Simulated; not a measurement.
# Zone-centre vibrations of CdBr₂

CdBr₂ (space group R3̄m, No. 166), with a = 3.917 Å and c = 18.284 Å. The modes were computed with LDA by linear response. Each line is drawn with a width of 8 cm⁻¹, chosen for the plot; the lines are those of transverse modes, and the longitudinal ones of polar modes lie higher.

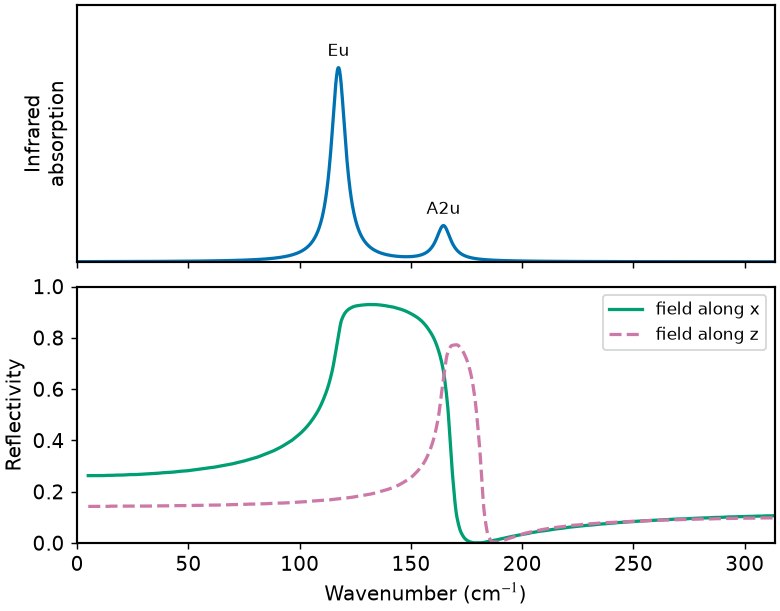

## Exercises

1. At which wavenumber is the strongest infrared line?
2. How many lines does the infrared spectrum show, counting those above 3 % of the strongest?

## Answers

1. 117.4 cm⁻¹.
2. Two, although there are 6 optical modes at the zone centre.

| frequency (cm⁻¹) | modes | symmetry | infrared (strongest = 100) |
| --- | --- | --- | --- |
| 82.1 | 2 | Eg | 0 |
| 117.4 | 2 | Eu | 100 |
| 150.0 | 1 | A1g | 0 |
| 164.6 | 1 | A2u | 18 |

With the field along x more than 80 % of the light is reflected from about 115 to 160 cm⁻¹: the reststrahlen band. The reflectivity treats each mode as an oscillator whose damping is assumed to be 2 % of its frequency.

Measured cost: 34 s on 4 threads of Intel Xeon Platinum 8488C (Sapphire Rapids), shared host (DFPT phonons, LDA, CdBr2, 3 atoms, k-mesh 6×6×6, cutoff 420 eV).
